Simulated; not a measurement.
# Second-order quadrupolar lines: ⁴³Ca in CaCl₂

CaCl₂ in the tetragonal space group P4₂/mnm. The field gradients at the nuclei come from a PBE calculation by the program. ⁴³Ca has spin 7/2. Drawn is its central transition under fast spinning, to second order in the quadrupolar coupling, with 0.25 ppm of broadening; dotted lines mark the isotropic shift.

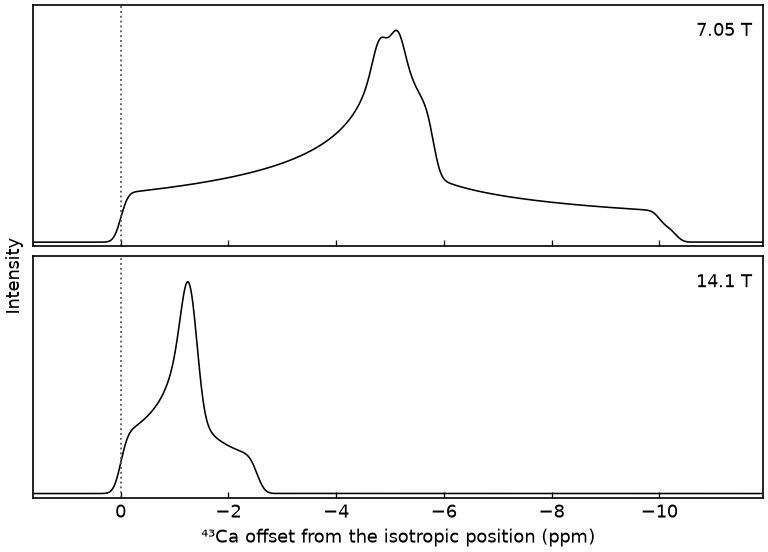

| site | neighbours | atoms in the computed cell | C_Q (MHz) | η |
| --- | --- | --- | --- | --- |
| Ca | six Cl at 2.75 Å | 2 | 0.76 | 0.93 |

One site gives one such line: its steps and horns come from crystallites in all orientations, not from several sites. The second-order effect pulls the line to the right of its isotropic position, the centre of gravity of Ca by 4.6 ppm at 7.05 T and by 1.2 ppm at 14.1 T. In ppm it falls with the square of the field, so the line also narrows by the same factor, 4.0. NMR of CaCl₂ has been measured on another structure (Pnnm).

The run (SCF and fields at the nuclei, PBE, CaCl2, 6 atoms, k-mesh 3×3×4, cutoff 420 eV) took 1.7 s on 2 threads of Arm Neoverse V2, shared host.
